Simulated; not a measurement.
## FeCuNi: an electron-density study

Space group P3m1; not relaxed (largest force 0.5 eV/Å); the calculation finds a residual pressure of about 11 GPa at this fixed cell; spin-polarised. Net moment 3.0 μB in the 3-atom cell of the calculation; other magnetic orders weren't tried. The cell comes from a database of computed structures, not from a measurement.

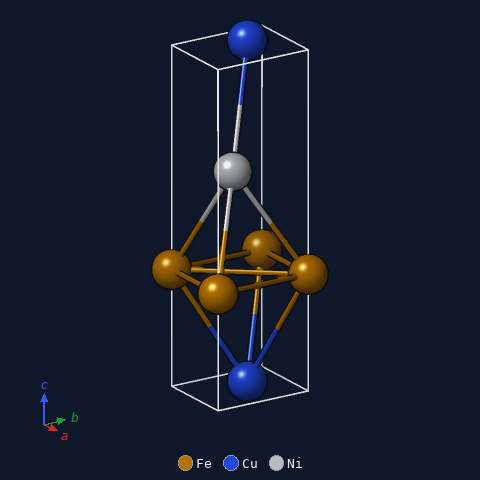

The conventional cell.

```cif
data_structure
_symmetry_space_group_name_H-M 'P 1'
_symmetry_Int_Tables_number 1
_cell_length_a 2.4729
_cell_length_b 2.4729
_cell_length_c 6.1756
_cell_angle_alpha 90.000
_cell_angle_beta 90.000
_cell_angle_gamma 120.000
_cell_volume 32.71
loop_
_atom_site_label
_atom_site_type_symbol
_atom_site_fract_x
_atom_site_fract_y
_atom_site_fract_z
_atom_site_occupancy
Fe1 Fe 0.00000 0.00000 0.34238 1
Cu1 Cu 0.33333 0.66667 0.99986 1
Ni1 Ni 0.66667 0.33333 0.65776 1
```

These are results of DFT PBE, scalar-relativistic, plane waves, PAW, not measurements.

Core electrons are frozen (PAW), so the maps are meaningful between the atoms, not at the nuclei.

## 1. Bonding charge

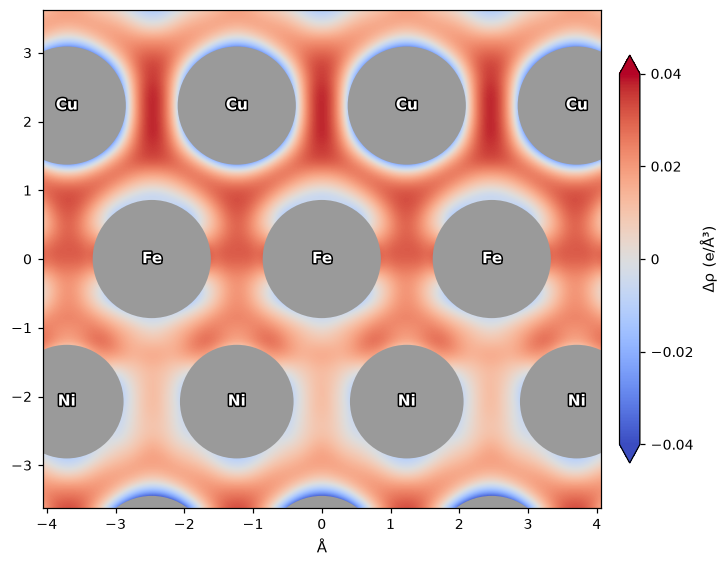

Density of the crystal less the sum of free-atom densities: a map on the (101) plane of the conventional cell, with grey discs over the atomic cores. Cores are masked to 0.9 Å (Fe), 0.9 Å (Cu) and 0.8 Å (Ni).

**Describe the bonding charge.**

Fe–Ni (2.41 Å): Δρ is +0.02 e/Å³ at the midpoint. Fe–Fe (2.47 Å): Δρ is +0.03 e/Å³ at the midpoint. Cu–Cu (2.47 Å): Δρ is +0.04 e/Å³ at the midpoint. Ni–Ni (2.47 Å): Δρ is +0.011 e/Å³ at the midpoint. Over the whole cell, outside the masked cores, the largest gain, 0.05 e/Å³, lies 1.4 Å from a copper nucleus and 1.9 Å from an iron one, and the largest loss lies at the edge of the masked core of Fe. In all about 0.14 e an atom is rearranged against the free atoms. Bader charges: Fe +0.16, Cu −0.05 and Ni −0.11 e. Among metals such charges hang on how the charge between the atoms is shared out.

## 2. States by energy

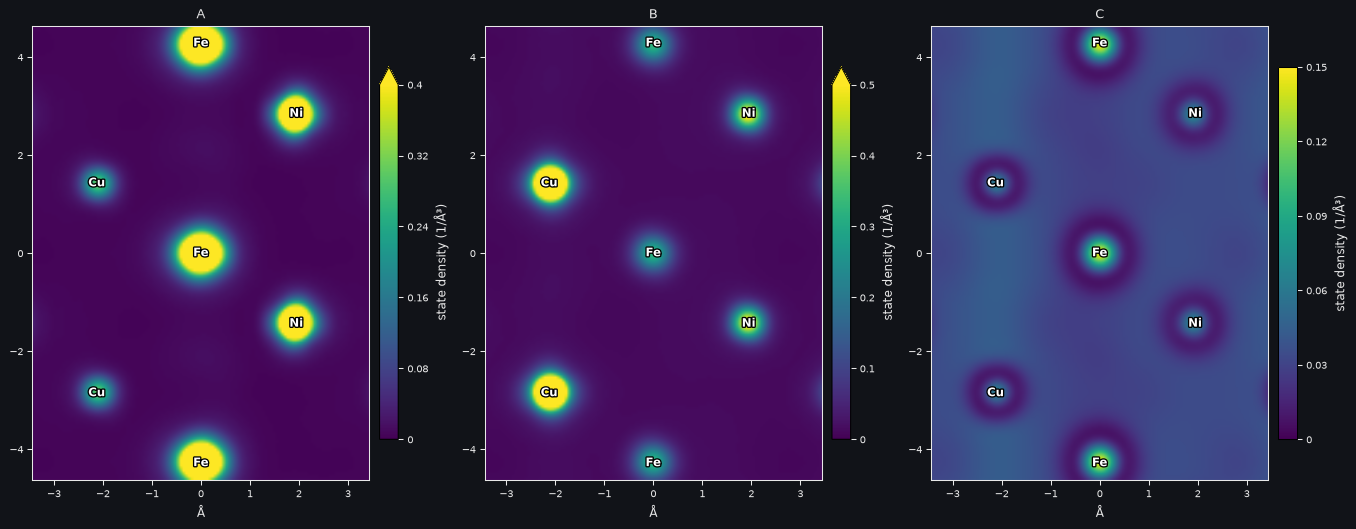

FeCuNi: densities of the states in three energy windows, on the (110) plane of the conventional cell.

**The windows, about the Fermi level, are −9.5 to −6.3 eV, −6.3 to −3.1 eV and 0.0 to +1.2 eV. Which panel shows which?**

Panel A: 0.0 to +1.2 eV, the empty states just over the Fermi level, mainly Fe 3d (55 %) and Ni 3d (30 %).
Panel B: −6.3 to −3.1 eV, the middle third of the occupied valence band, mainly Cu 3d (45 %), Ni 3d (20 %) and Fe 3d (20 %).
Panel C: −9.5 to −6.3 eV, the lower third of the occupied valence band, mainly Cu 4s (35 %), Ni 4s (30 %) and Fe 4s (25 %).
The characters are Löwdin shares on a minimal set of atomic orbitals.

## 3. Taking out a sublattice

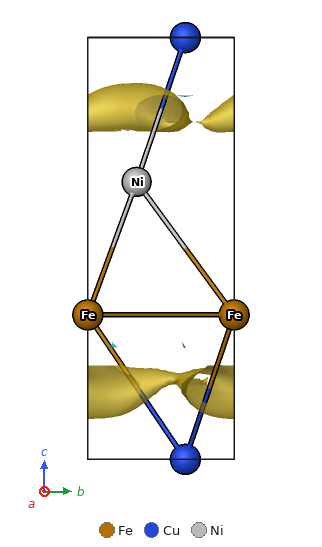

Density of the crystal less the densities of its Cu sublattice and of the rest (Fe and Ni), each computed alone with the atoms in place (the rest with spin, the Cu sublattice with): yellow surfaces at +0.03 and cyan ones at −0.03 e/Å³, in the conventional cell seen along the a axis (the regions close to the nuclei are left out). Cores are masked to 0.9 Å (Fe), 0.9 Å (Cu) and 0.8 Å (Ni).

**How does charge move when the Cu sublattice is put in?**

Over the whole cell, outside the masked cores, the largest gain, 0.08 e/Å³, lies 1.0 Å from an iron nucleus, and the largest loss lies at the edge of the masked core of Fe.
About 0.3 e is rearranged for each Cu atom.
By Bader's partition Cu carries −0.05 e, so little net charge passes. Among metals such charges hang on how the charge between the atoms is shared out.

**What is E(crystal) − E(Cu sublattice) − E(rest) for each Cu atom?**

E(crystal) − E(Cu sublattice) − E(rest) is −1.8 eV for each Cu atom (negative: bound). The references are the frozen sublattices, not the elements, so this isn't a formation energy.

## 4. Change of volume

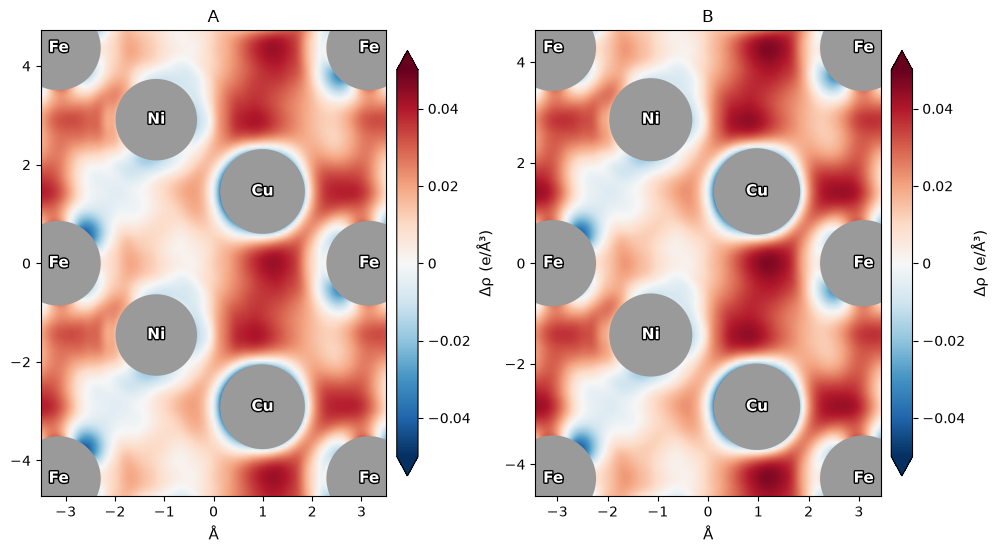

FeCuNi: deformation density on the (110) plane of the conventional cell at two volumes, with the same fractional coordinates and one colour scale. Grey discs cover the cores. Panel A has 106 % of the volume of panel B.

**How do bonds, bonding charge and pressure respond to this change of volume?**

From B to A, Fe–Ni goes from 2.41 to 2.46 Å, and Δρ at its midpoint from +0.02 to +0.017 e/Å³.
The pressure is 11 GPa in B and 0 GPa in A.
The rearranged charge is 0.14 e an atom in B and 0.14 e in A.
The net moment is 3.05 μB a cell in B and 3.15 μB in A.
The scaled cell isn't relaxed: forces reach 0.4 eV/Å.

## 5. Putting it together

The two pressures give a mean stiffness −ΔP/Δln V of about 192 GPa over this range, with the atoms held at their fractional positions.

Run times: 81 s (base cell), 31 s (state densities), 49 s (the rest), 13 s (sublattice Cu) and 79 s (scaled cell), on 2 threads of Arm Neoverse N1, on a shared host.
